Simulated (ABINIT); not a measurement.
Related calculations, starting from SrTiO3 (Tausonite).

It takes space group Pm-3m (No. 221, cubic). The conventional cell has a = 3.905 Å, b = 3.905 Å, c = 3.905 Å, α = 90.00°, β = 90.00°, γ = 90.00°. Nearest to Sr lie 12 O at 2.76 Å. Nearest to Ti lie 6 O at 1.95 Å. Nearest to O lie 2 Ti at 1.95 Å and 4 Sr at 2.76 Å. Farther neighbours and most contacts between anions are not listed.

```xyz
5
Lattice="3.9053 0.0000 0.0000 0.0000 3.9053 0.0000 0.0000 0.0000 3.9053" Properties=species:S:1:pos:R:3 pbc="T T T"
Sr    1.9526    1.9526    1.9526
Ti    0.0000    0.0000    0.0000
O     1.9526    0.0000    0.0000
O     0.0000    1.9526    0.0000
O     0.0000    0.0000    1.9526
```

The cell and positions come from the Crystallography Open Database and are kept as given unless a step says otherwise.

One G0W0 run on LDA (4×4×4 mesh, 147 bands, screening to 130.6 eV, Godby-Needs plasmon pole) corrected all points of the mesh. The rows give the lowest empty level at some of them and its correction, each set counted from its own valence top. Program: ABINIT 10.8.3.

```csv
k point,LDA level (eV),correction (eV)
Γ,1.808,1.762
"(0.500, 0.000, 0.000)",1.983,1.807
"(0.500, 0.250, 0.250)",3.477,1.829
"(0.500, 0.500, 0.250)",4.089,1.880
```

**Question.** Fit the values against the LDA level by a straight line and predict the withheld point, (0.500, 0.250, 0.000) (LDA level = 2.97). How good is the prediction?

Least squares: the means are x = 2.839 and y = 1.819 eV; Σ(x − x̄)(y − ȳ) = 0.1521 and Σ(x − x̄)² = 3.764, so the slope is 0.04041.

correction: 1.705 +0.0404 x eV, with an r.m.s. residual of 0.017 eV. It predicts 1.825 eV; the run gave 1.800 eV, a miss of −0.025 eV, 21 % of the range of the series. The form is too simple for this series.

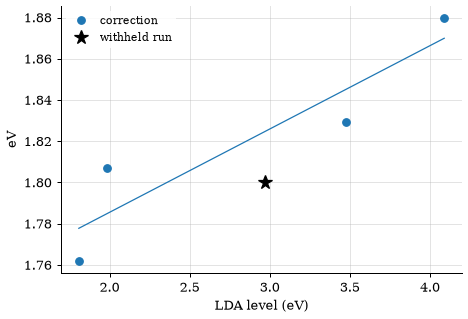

The fit and the withheld run.

A rigid shift has slope zero. Here the lowest empty band is stretched by 4.0 %, and over these points the correction spans 0.12 eV.

Limits: not at the basis limit; no spin-orbit coupling; coarse k mesh.

Measured cost of this study's runs, whether or not they are used above (ABINIT, LDA, SrTiO3, 5 atoms, cutoff 38 Ha), all on 4 MPI ranks of Arm Neoverse V1, shared host:

| run | k-mesh | bands | screening cutoff | frequencies | wall time |
| --- | --- | --- | --- | --- | --- |
| SCF | 6×6×6 | – | – | – | 38 s |
| states at fixed density | 4×4×4 | 155 | – | – | 3.4 min |
| screening | 4×4×4 | 147 | 4.8 Ha | plasmon pole | 89 s |
| G0W0 self-energy | 4×4×4 | 147 | 4.8 Ha | plasmon pole | 6.3 min |

Each time is that of one step. Some steps read the files of earlier runs, which need not all be listed here.

[Paths, hosts, dates, memory and timing lines, banners, echoed tables and standing remarks are left out of the program output.]

[Logs are printed without paths, hosts, clocks, repeated set-up lines and the standing remarks that a program may print on its own settings, such as how far it seeks lower states.]

[Runs of the session that timed out or met a known fault of the program may be left out.]

[Hosts, paths, dates, database ids (printed as entryN), source tags and the programs' standing remarks are cut or masked in the printed files.]

[G0W0 gaps are taken among the corrected bands and points alone; a level outside them can change the order at an edge.]

[Where the unnamed code stands beside ABINIT at settings called matched, ABINIT's density can come from a denser mesh and the files from another edition; pairs whose starting gaps differed by over 0.03 eV were left out, so agreement reads better than it is.]
